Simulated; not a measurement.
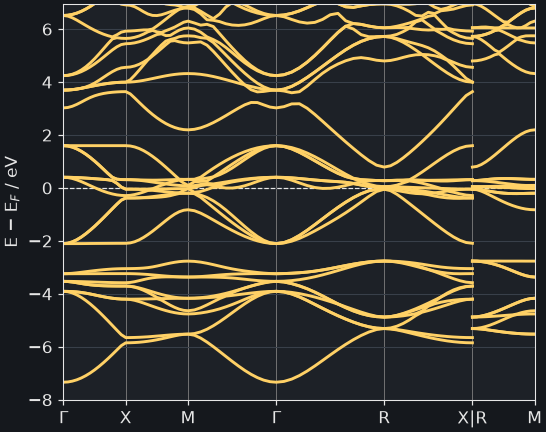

Band structure. Energies are counted from the Fermi level.

Question: Which Bravais lattice do the labels of the path belong to?

Answer: A simple cubic lattice: the path Γ–X–M–Γ–R–X|R–M runs through the special points of its Brillouin zone.

The input:

```
crystal:
  lattice:
    - [6.2193596808, 0.0, 0.0]
    - [0.0, 6.2193596808, 0.0]
    - [0.0, 0.0, 6.2193596808]
  atoms:
    - { symbol: Pb, position: [0.0, 0.0, 0.0] }
    - { symbol: S, position: [0.8433555226, 0.5, 0.5] }
    - { symbol: S, position: [0.1566444774, 0.5, 0.5] }
    - { symbol: S, position: [0.5, 0.5, 0.8433555226] }
    - { symbol: S, position: [0.5, 0.5, 0.1566444774] }
    - { symbol: S, position: [0.5, 0.1566444774, 0.5] }
    - { symbol: S, position: [0.5, 0.8433555226, 0.5] }
basis:
  ecutwfc: 420
kpoints:
  mp_grid: { grid: [6, 6, 6] }
  band_path:
    path:
      - [[0.0, 0.0, 0.0], [0.0, 0.5, 0.0], [0.5, 0.5, 0.0], [0.0, 0.0, 0.0], [0.5, 0.5, 0.5], [0.0, 0.5, 0.0]]
      - [[0.5, 0.5, 0.5], [0.5, 0.5, 0.0]]
    npoints: 14
hamiltonian:
  xc: pbe
scf:
  occupations: { method: gaussian, width: 0.1 }
  n_extra_bands: 17
output:
  forces: true
  stress: true
  eigenvalues: true
  populations: true
  dos: { projected: true, de: 0.02, nscf_kmesh: { grid: [8, 8, 8] } }
  bader: true
  write_density: true
  write_potential: true
  elf: true
  volumetric_format: npy
```

Launched with:
```bash
dft run input.yaml --threads 1 --pin off --max-ram 2048MiB --backend cpu --events-out ev --progress --plain --runs-dir out
```

Question: Is there a gap at the Fermi level?

Answer: A metal: bands cross the Fermi level along this path.

The structure is an invented one, so it need not be a known or stable phase. Spin-orbit coupling is left out, which matters for Pb.

Timing: the PBE single point behind this (7 atoms in its input) took 46 s of wall time on one thread of Intel Xeon 6975P-C (Granite Rapids), with a peak memory of 0.76 GiB. The host was shared with other jobs. The program was a development build.
